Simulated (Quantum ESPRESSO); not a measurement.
# Li2O (Fm-3m): from the cell to the phonon bands, part 4 of 5

How does Li2O (Fm-3m) vibrate, and is this structure a minimum?

Quantum ESPRESSO 7.5; DFT PBE, scalar-relativistic, plane waves, PseudoDojo norm-conserving pseudopotentials.

So far. Step 8 (Density of states): At 300 K the heat capacity has reached 71 % of the Dulong-Petit value. Step 9 (Modes with the sum rule): The rule moves no optical mode by more than 0.2 cm⁻¹.

## Step 13: Sum rules set otherwise (asr crystal)

The rule can be imposed in more than one way; the choices should agree where the raw error is small.

File dynmat.in:

```
 &input
    fildyn='x.dyn1',
    asr='crystal',
    fileig='dynmat.eig',
    lperm=.true.,
 /
```

The run is started by

```bash
> dynmat.x -in dynmat.in > dynmat.out
```

Output:

```text
[banner, memory and clock lines left out]
Program DYNMAT v.7.5

     Reading Dynamical Matrix from file x.dyn1
     ...Force constants read
     ...epsilon and Z* read
     Acoustic Sum Rule: || Z*(ASR) - Z*(orig)|| =    2.689674E-04
     Acoustic Sum Rule: ||dyn(ASR) - dyn(orig)||=    2.830295E-04
     A direction for q was not specified:TO-LO splitting will be absent

     Polarizability (A^3 units)
     multiply by 0.611863 for Clausius-Mossotti correction
         3.739405   -0.000000   -0.000000
        -0.000000    3.739405   -0.000000
         0.000000   -0.000000    3.739405

     IR activities are in (D/A)^2/amu units

# mode   [cm-1]    [THz]      IR
    1     -0.00   -0.0000    0.0000
    2      0.00    0.0000    0.0000
    3      0.00    0.0000    0.0000
    4    425.91   12.7686   10.1932
    5    425.91   12.7686   10.1932
    6    425.91   12.7686   10.1932
    7    521.65   15.6386    0.0000
    8    521.65   15.6386    0.0000
    9    521.65   15.6386    0.0000

Electronic dielectric permittivity tensor (relative, adimensional)
         2.903055   -0.000000   -0.000000
        -0.000000    2.903055   -0.000000
         0.000000   -0.000000    2.903055

 ... with zone-center polar mode contributions
         7.756600   -0.000000   -0.000000
        -0.000000    7.756600   -0.000000
        -0.000000   -0.000000    7.756600

[end of the log left out, with the tail of the file of modes that dynmat.x writes under the same name]
```

It took 0.45 s on 1 thread of Arm Neoverse V1, shared host.

This step gave:

```yaml
highest_optical_zone_centre_mode_no_lo_to_term: 521.6 cm⁻¹
lowest_optical_zone_centre_mode: 425.9 cm⁻¹
mean_static_dielectric_constant: 7.757
```

Zone-centre frequencies as printed; negative means imaginary. Modes:

| mode | frequency (cm⁻¹) |
| --- | --- |
| 1 | 0 |
| 2 | 0 |
| 3 | 0 |
| 4 | 425.9 |
| 5 | 425.9 |
| 6 | 425.9 |
| 7 | 521.6 |
| 8 | 521.6 |
| 9 | 521.6 |

Against the first rule no mode moves by more than 0.2 cm⁻¹.

## Step 14: The LO-TO splitting (1 0 0)

A longitudinal polar mode sets up a macroscopic field that stiffens it; the term hangs on the direction from which q goes to zero.

File dynmat.in:

```
 &input
    fildyn='x.dyn1',
    asr='simple',
    fileig='dynmat.eig',
    q(1)=1.0,
    q(2)=0.0,
    q(3)=0.0,
 /
```

The run is started by

```bash
> dynmat.x -in dynmat.in > dynmat.out
```

Output:

```text
[banner, memory and clock lines left out]
Program DYNMAT v.7.5

     Reading Dynamical Matrix from file x.dyn1
     ...Force constants read
     ...epsilon and Z* read

     Polarizability (A^3 units)
     multiply by 0.611863 for Clausius-Mossotti correction
         3.739405   -0.000000   -0.000000
        -0.000000    3.739405   -0.000000
         0.000000   -0.000000    3.739405

     IR activities are in (D/A)^2/amu units

# mode   [cm-1]    [THz]      IR
    1     -0.00   -0.0000    0.0000
    2     -0.00   -0.0000    0.0000
    3     -0.00   -0.0000    0.0000
    4    425.79   12.7648   10.1932
    5    425.79   12.7648   10.1932
    6    521.78   15.6425    0.0000
    7    521.78   15.6425    0.0000
    8    521.78   15.6425    0.0000
    9    696.12   20.8691   10.1932

[end of the log left out, with the tail of the file of modes that dynmat.x writes under the same name]
```

Run time: 0.45 s. Hardware: 1 thread.

Numbers from this step:

| Quantity | Value |
| --- | --- |
| highest mode moved by the LO-TO term | 696.1 cm⁻¹ |

Zone-centre frequencies as printed; negative means imaginary. Modes:

| mode | frequency (cm⁻¹) |
| --- | --- |
| 1 | 0 |
| 2 | 0 |
| 3 | 0 |
| 4 | 425.8 |
| 5 | 425.8 |
| 6 | 521.8 |
| 7 | 521.8 |
| 8 | 521.8 |
| 9 | 696.1 |

The field moves one mode, from 426 to 696 cm⁻¹; the others stay.

## Step 15: The dispersion under another sum rule (asr no)

The sum rule corrects the force constants themselves, so it can shift branches at any wavevector, low ones most.

File matdyn.in:

```
 &input
    asr='no',
    flfrc='x.fc',
    flfrq='x.freq',
    flvec='x.modes',
    q_in_band_form=.true.,
    q_in_cryst_coord=.true.,
 /
8
  0.0000000   0.0000000   0.0000000   8  ! GAMMA
  0.0000000   0.5000000   0.5000000   8  ! X
  0.0000000   0.6250000   0.3750000   1  ! U
 -0.3750000   0.3750000  -0.0000000   8  ! K
  0.0000000   0.0000000   0.0000000   8  ! GAMMA
  0.0000000   0.5000000  -0.0000000   8  ! L
 -0.2500000   0.5000000   0.2500000   8  ! W
  0.0000000   0.5000000   0.5000000   1  ! X
```

The run is started by

```bash
> matdyn.x -in matdyn.in > matdyn.out
```

Output:

```text
[banner, memory and clock lines left out]
Program MATDYN v.7.5

 mass for atomic type   1 not given; uses mass from file x.fc
 mass for atomic type   2 not given; uses mass from file x.fc
```

Run time: 0.5 s. Hardware: 1 thread.

This step gave:

```yaml
lowest_frequency_on_the_path: 3.482 cm⁻¹
```

Matdyn.x, sum rule no. Phonon branches along the path, in cm⁻¹:

| point | branch 1 | branch 2 | branch 3 | branch 4 | branch 5 | branch 6 | branch 7 | branch 8 | branch 9 |
| --- | --- | --- | --- | --- | --- | --- | --- | --- | --- |
| Γ | 4 | 4 | 4 | 426 | 426 | 522 | 522 | 522 | 696 |
| X | 218 | 263 | 263 | 358 | 358 | 462 | 576 | 576 | 716 |
| U | 230 | 313 | 329 | 340 | 398 | 441 | 547 | 576 | 673 |
| jump to K | 230 | 313 | 329 | 340 | 398 | 441 | 547 | 576 | 673 |
| Γ | 4 | 4 | 4 | 426 | 426 | 522 | 522 | 522 | 696 |
| L | 276 | 276 | 397 | 442 | 442 | 456 | 456 | 557 | 559 |
| W | 236 | 247 | 364 | 412 | 412 | 453 | 453 | 628 | 650 |
| X | 218 | 263 | 263 | 358 | 358 | 462 | 576 | 576 | 716 |

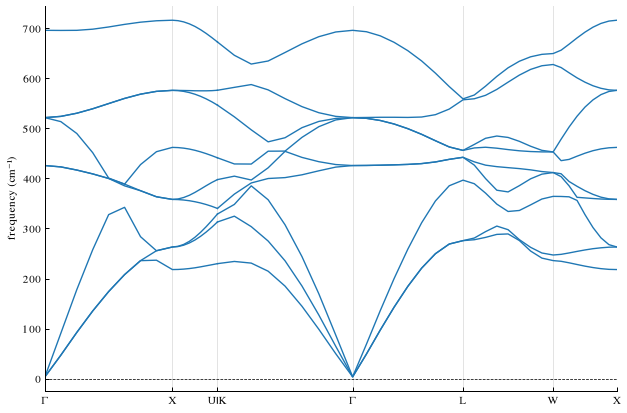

Phonon branches along the path.

At the labelled points the branches move by no more than 3.6 cm⁻¹.

## Step 16: Self-consistent run for the response, volume × 0.97

Bonds stiffen under compression, so frequencies follow the volume; the atoms are not relaxed anew.

File scf.in:

```
 &control
    calculation='scf',
    prefix='x',
    outdir='./tmp',
    pseudo_dir='./pseudo',
    tprnfor=.true.,
    tstress=.true.,
 /
 &system
    ibrav=0,
    nat=3,
    ntyp=2,
    ecutwfc=92.0,
    occupations='fixed',
    nbnd=8,
 /
 &electrons
    conv_thr=1.0d-12,
    mixing_beta=0.7,
    electron_maxstep=100,
 /
ATOMIC_SPECIES
 Li      6.9400  Li.upf
 O      15.9990  O.upf
CELL_PARAMETERS angstrom
    -2.287885469    0.000000000    2.287885469
     0.000000000    2.287885469    2.287885469
    -2.287885469    2.287885469    0.000000000
ATOMIC_POSITIONS crystal
 Li     0.750000000   0.750000000   0.750000000
 Li     0.250000000   0.250000000   0.250000000
 O      0.000000000   0.000000000   0.000000000
K_POINTS automatic
 8 8 8 0 0 0
```

The run is started by

```bash
> OMP_NUM_THREADS=1 mpirun -n 4 pw.x -nk 4 -in scf.in > scf.out
```

Output:

```text
[banners, grids, parts of the stress and lines that vanish by symmetry left out]
[banner, memory and clock lines left out]
Program PWSCF v.7.5

[...]
kinetic-energy cutoff     =      92.0000  Ry
     charge density cutoff     =     368.0000  Ry
     scf convergence threshold =      1.0E-12
[...]
Exchange-correlation= PBE
                           (   1   4   3   4   0   0   0)
[...]
48 Sym. Ops., with inversion, found
[...]
number of k points=    29
[...]
End of self-consistent calculation
[...]
highest occupied, lowest unoccupied level (ev):     2.9951    8.0586
!    total energy              =     -62.13865107 Ry
[...]
convergence has been achieved in  13 iterations
[...]
atom    1 type  1   force =    -0.00000000    0.00000000   -0.00000000
     atom    2 type  1   force =     0.00000000   -0.00000000    0.00000000
     atom    3 type  2   force =    -0.00000000    0.00000000   -0.00000000
     Total force =     0.000000     Total SCF correction =     0.000000
[...]
total   stress  (Ry/bohr**3)                   (kbar)     P=       25.73
[...]
XML data file, charge density, pseudopotentials, collected wavefunctions
```

The job ended after 4.6 s (4 MPI ranks; 18 s of CPU time).

Numbers from this step:

- volume per atom: 7.984 Å³
- pressure: 2.573 GPa
- gap on the k-mesh: 5.064 eV

## Step 17: Zone-centre response, volume × 0.97

File ph.in:

```
phonons
 &inputph
    prefix='x',
    outdir='./tmp',
    fildyn='s.dyn',
    tr2_ph=1.0d-18,
    epsil=.true.,
 /
0.000000000000 0.000000000000 0.000000000000
```

The run is started by

```bash
> OMP_NUM_THREADS=1 mpirun -n 4 ph.x -nk 4 -in ph.in > ph.out
```

Output:

```text
[banners, grids, parts of the stress and lines that vanish by symmetry left out]
[banner, memory and clock lines left out]
Program PHONON v.7.5

     ./tmp/x.save/

     IMPORTANT: XC functional enforced from input :
     Exchange-correlation= PBE
                           (   1   4   3   4   0   0   0)
     Any further DFT definition will be discarded
     Please, verify this is what you really want

     G-vector sticks info

     Reading collected, re-writing distributed wavefunctions in ./tmp/

     Number and degeneracy of irreps per q-point
       N         xq(1)         xq(2)         xq(3)   N irreps
       1   0.000000000   0.000000000   0.000000000       3
        3   3   3

     Calculation of q =    0.0000000   0.0000000   0.0000000

     phonons

     bravais-lattice index     =            0
     lattice parameter (alat)  =       6.1143  a.u.
     unit-cell volume          =     161.6328 (a.u.)^3
     number of atoms/cell      =            3
     number of atomic types    =            2
     kinetic-energy cut-off    =      92.0000  Ry
     charge density cut-off    =     368.0000  Ry
     convergence threshold     =      1.0E-18
     beta                      =       0.7000
     number of iterations used =            4
     Exchange-correlation= PBE
                           (   1   4   3   4   0   0   0)

     celldm(1)=    6.11432  celldm(2)=    0.00000  celldm(3)=    0.00000
     celldm(4)=    0.00000  celldm(5)=    0.00000  celldm(6)=    0.00000

     crystal axes: (cart. coord. in units of alat)
               a(1) = ( -0.7071  0.0000  0.7071 )
               a(2) = (  0.0000  0.7071  0.7071 )
               a(3) = ( -0.7071  0.7071  0.0000 )

     reciprocal axes: (cart. coord. in units 2 pi/alat)
               b(1) = ( -0.7071 -0.7071  0.7071 )
               b(2) = (  0.7071  0.7071  0.7071 )
               b(3) = ( -0.7071  0.7071 -0.7071 )

     Atoms inside the unit cell:

     Cartesian axes

     site n.  atom      mass           positions (alat units)
        1  Li      6.9400   tau(    1) = (   -1.06066    1.06066    1.06066  )
        2  Li      6.9400   tau(    2) = (   -0.35355    0.35355    0.35355  )
        3  O      15.9990   tau(    3) = (    0.00000    0.00000    0.00000  )

     Computing dynamical matrix for
                    q = (   0.0000000   0.0000000   0.0000000 )

     49 Sym.Ops. (with q -> -q+G )

     G cutoff =  348.4852  (  19339 G-vectors)     FFT grid: ( 40, 40, 40)
     number of k points=    29
                       cart. coord. in units 2pi/alat
        k(    1) = (   0.0000000   0.0000000   0.0000000), wk =   0.0039062
        k(    2) = (  -0.0883883   0.0883883  -0.0883883), wk =   0.0312500
        k(    3) = (  -0.1767767   0.1767767  -0.1767767), wk =   0.0312500
        [... further k-points left out ...]

     PseudoPot. # 1 for Li read from file:
     ./pseudo/Li.upf
     Pseudo is Norm-conserving, Zval =  3.0
     Using radial grid of 1944 points,  4 beta functions with:
                l(1) =   0
                l(2) =   0
                l(3) =   1
                l(4) =   1

     PseudoPot. # 2 for O  read from file:
     ./pseudo/O.upf
     Pseudo is Norm-conserving + core correction, Zval =  6.0
     Using radial grid of  936 points,  5 beta functions with:
                l(1) =   0
                l(2) =   0
                l(3) =   1
                l(4) =   1
                l(5) =   2

     Mode symmetry, O_h (m-3m)  point group:

     Electric field:
     Dielectric constant
     Born effective charges as d Force / d E

     Atomic displacements:
     There are    3 irreducible representations

     Representation     1      3 modes -  To be done

     Representation     2      3 modes -  To be done

     Representation     3      3 modes -  To be done

     Alpha used in Ewald sum =   2.8000

     Electric Fields Calculation

      iter #   1   av.it.:   6.1
      thresh= 1.000E-02 alpha_mix =  0.700 |ddv_scf|^2 =  3.014E-08

      iter #   2   av.it.:  10.3
      thresh= 1.736E-05 alpha_mix =  0.700 |ddv_scf|^2 =  1.990E-09

      iter #   3   av.it.:  10.1
      thresh= 4.461E-06 alpha_mix =  0.700 |ddv_scf|^2 =  1.174E-10

      iter #   4   av.it.:   9.7
      thresh= 1.084E-06 alpha_mix =  0.700 |ddv_scf|^2 =  9.634E-13

      iter #   5   av.it.:  10.9
      thresh= 9.815E-08 alpha_mix =  0.700 |ddv_scf|^2 =  2.925E-15

      iter #   6   av.it.:  10.3
      thresh= 5.408E-09 alpha_mix =  0.700 |ddv_scf|^2 =  2.471E-17

      iter #   7   av.it.:  10.4
      thresh= 4.971E-10 alpha_mix =  0.700 |ddv_scf|^2 =  9.434E-19

     End of electric fields calculation

          Dielectric constant in cartesian axis

          (       2.893893159      -0.000000000       0.000000000 )
          (       0.000000000       2.893893159      -0.000000000 )
          (       0.000000000      -0.000000000       2.893893159 )

          Effective charges (d Force / dE) in cartesian axis without acoustic sum rule applied (asr)

           atom    1  Li    Mean Z*:        0.90124
      Ex  (        0.90124       -0.00000        0.00000 )
      Ey  (       -0.00000        0.90124        0.00000 )
      Ez  (       -0.00000        0.00000        0.90124 )
           atom    2  Li    Mean Z*:        0.90124
      Ex  (        0.90124       -0.00000       -0.00000 )
      Ey  (       -0.00000        0.90124       -0.00000 )
      Ez  (       -0.00000       -0.00000        0.90124 )
           atom    3  O     Mean Z*:       -1.80223
      Ex  (       -1.80223        0.00000        0.00000 )
      Ey  (        0.00000       -1.80223       -0.00000 )
      Ez  (        0.00000       -0.00000       -1.80223 )

          Effective charges Sum: Mean:        0.00025
              0.00025        0.00000        0.00000
              0.00000        0.00025       -0.00000
              0.00000       -0.00000        0.00025

          Effective charges (d Force / dE) in cartesian axis with asr applied:
           atom    1  Li    Mean Z*:        0.90116
      E*x (        0.90116       -0.00000       -0.00000 )
      E*y (       -0.00000        0.90116        0.00000 )
      E*z (       -0.00000        0.00000        0.90116 )
           atom    2  Li    Mean Z*:        0.90116
      E*x (        0.90116       -0.00000       -0.00000 )
      E*y (       -0.00000        0.90116       -0.00000 )
      E*z (       -0.00000        0.00000        0.90116 )
           atom    3  O     Mean Z*:       -1.80232
      E*x (       -1.80232        0.00000        0.00000 )
      E*y (        0.00000       -1.80232       -0.00000 )
      E*z (        0.00000       -0.00000       -1.80232 )

     Representation #   1 modes #   1   2   3

     Self-consistent Calculation

      iter #   1   av.it.:   5.3
      thresh= 1.000E-02 alpha_mix =  0.700 |ddv_scf|^2 =  1.371E-07

      iter #   2   av.it.:  10.6
      thresh= 3.703E-05 alpha_mix =  0.700 |ddv_scf|^2 =  4.603E-09

      iter #   3   av.it.:  10.7
      thresh= 6.785E-06 alpha_mix =  0.700 |ddv_scf|^2 =  5.422E-11

      iter #   4   av.it.:  10.1
      thresh= 7.364E-07 alpha_mix =  0.700 |ddv_scf|^2 =  2.624E-13

      iter #   5   av.it.:  10.9
      thresh= 5.122E-08 alpha_mix =  0.700 |ddv_scf|^2 =  1.675E-15

      iter #   6   av.it.:   9.6
      thresh= 4.093E-09 alpha_mix =  0.700 |ddv_scf|^2 =  7.697E-17

      iter #   7   av.it.:  10.5
      thresh= 8.773E-10 alpha_mix =  0.700 |ddv_scf|^2 =  3.383E-19

     End of self-consistent calculation

     Convergence has been achieved

     Representation #   2 modes #   4   5   6

     Self-consistent Calculation

[...]
End of self-consistent calculation

     Convergence has been achieved

     Representation #   3 modes #   7   8   9

     Self-consistent Calculation

[...]
iter #   2   av.it.:  11.0
      thresh= 2.873E-05 alpha_mix =  0.700 |ddv_scf|^2 =  3.601E-09

      iter #   3   av.it.:  11.2
      thresh= 6.001E-06 alpha_mix =  0.700 |ddv_scf|^2 =  4.273E-11

      iter #   4   av.it.:  10.8
      thresh= 6.537E-07 alpha_mix =  0.700 |ddv_scf|^2 =  2.994E-12

      iter #   5   av.it.:  10.6
      thresh= 1.730E-07 alpha_mix =  0.700 |ddv_scf|^2 =  1.082E-14

      iter #   6   av.it.:  11.3
      thresh= 1.040E-08 alpha_mix =  0.700 |ddv_scf|^2 =  9.513E-17

      iter #   7   av.it.:  10.6
      thresh= 9.753E-10 alpha_mix =  0.700 |ddv_scf|^2 =  6.141E-18

      iter #   8   av.it.:  11.4
      thresh= 2.478E-10 alpha_mix =  0.700 |ddv_scf|^2 =  6.612E-20

     End of self-consistent calculation

     Convergence has been achieved

     Number of q in the star =    1
     List of q in the star:
          1   0.000000000   0.000000000   0.000000000

          Dielectric constant in cartesian axis

          (       2.893893159      -0.000000000       0.000000000 )
          (       0.000000000       2.893893159      -0.000000000 )
          (       0.000000000      -0.000000000       2.893893159 )

          Effective charges (d Force / dE) in cartesian axis without acoustic sum rule applied (asr)

           atom    1  Li    Mean Z*:        0.90124
      Ex  (        0.90124       -0.00000        0.00000 )
      Ey  (       -0.00000        0.90124        0.00000 )
      Ez  (       -0.00000        0.00000        0.90124 )
           atom    2  Li    Mean Z*:        0.90124
      Ex  (        0.90124       -0.00000       -0.00000 )
      Ey  (       -0.00000        0.90124       -0.00000 )
      Ez  (       -0.00000       -0.00000        0.90124 )
           atom    3  O     Mean Z*:       -1.80223
      Ex  (       -1.80223        0.00000        0.00000 )
      Ey  (        0.00000       -1.80223       -0.00000 )
      Ez  (        0.00000       -0.00000       -1.80223 )

          Effective charges Sum: Mean:        0.00025
              0.00025        0.00000        0.00000
              0.00000        0.00025       -0.00000
              0.00000       -0.00000        0.00025

          Effective charges (d Force / dE) in cartesian axis with asr applied:
           atom    1  Li    Mean Z*:        0.90116
      E*x (        0.90116       -0.00000       -0.00000 )
      E*y (       -0.00000        0.90116        0.00000 )
      E*z (       -0.00000        0.00000        0.90116 )
           atom    2  Li    Mean Z*:        0.90116
      E*x (        0.90116       -0.00000       -0.00000 )
      E*y (       -0.00000        0.90116       -0.00000 )
      E*z (       -0.00000        0.00000        0.90116 )
           atom    3  O     Mean Z*:       -1.80232
      E*x (       -1.80232        0.00000        0.00000 )
      E*y (        0.00000       -1.80232       -0.00000 )
      E*z (        0.00000       -0.00000       -1.80232 )

     Diagonalizing the dynamical matrix

     q = (    0.000000000   0.000000000   0.000000000 )

 **************************************************************************
     freq (    1) =       0.092753 [THz] =       3.093906 [cm-1]
     freq (    2) =       0.092753 [THz] =       3.093906 [cm-1]
     freq (    3) =       0.092753 [THz] =       3.093906 [cm-1]
     freq (    4) =      13.527113 [THz] =     451.215928 [cm-1]
     freq (    5) =      13.527113 [THz] =     451.215928 [cm-1]
     freq (    6) =      13.527113 [THz] =     451.215928 [cm-1]
     freq (    7) =      16.176303 [THz] =     539.583390 [cm-1]
     freq (    8) =      16.176303 [THz] =     539.583390 [cm-1]
     freq (    9) =      16.176303 [THz] =     539.583390 [cm-1]
 **************************************************************************

     Mode symmetry, O_h (m-3m)  point group:

     freq (   1-   3) =          3.1  [cm-1]   --> T_1u G_15  G_4- I
     freq (   4-   6) =        451.2  [cm-1]   --> T_1u G_15  G_4- I
     freq (   7-   9) =        539.6  [cm-1]   --> T_2g G_25' G_5+ R
```

Wall time 73 s (4 MPI ranks); 4.9 min of CPU time.

This step gave:

- miss of the charge sum rule: 2.50e-4 e
- largest acoustic frequency at the zone centre before the sum rule: 3.09 cm⁻¹
- highest optical zone-centre mode (no LO-TO term): 539.6 cm⁻¹
- lowest optical zone-centre mode: 451.2 cm⁻¹
- mean high-frequency dielectric constant: 2.894
- largest Born charge in size (third of the trace): 1.802 e

Born charge (rows field, columns displacement), before the sum rule (e), principal values of the symmetric part by kind of site:

| atom | atoms with these values | low | middle | high | mean |
| --- | --- | --- | --- | --- | --- |
| Li1 | 2 | 0.90 | 0.90 | 0.90 | 0.90 |
| O3 | 1 | -1.80 | -1.80 | -1.80 | -1.80 |

In full for O3:

```
-1.80  0.00  0.00
 0.00 -1.80  0.00
 0.00  0.00 -1.80
```

High-frequency dielectric tensor:

```
2.89 0.00 0.00
0.00 2.89 0.00
0.00 0.00 2.89
```

The highest optical mode without the LO-TO term lies at 539.6 cm⁻¹, and the lowest at 451.2 cm⁻¹.

(Part 4 of 5 ends here.)

[Host names and launcher messages were left out of these logs when they were recorded.]

[Logs are printed without paths, hosts, clocks, repeated set-up lines and the standing remarks that a program may print on its own settings, such as how far it seeks lower states.]

[Hosts, paths, dates, database ids (printed as entryN), source tags and the programs' standing remarks are cut or masked in the printed files.]
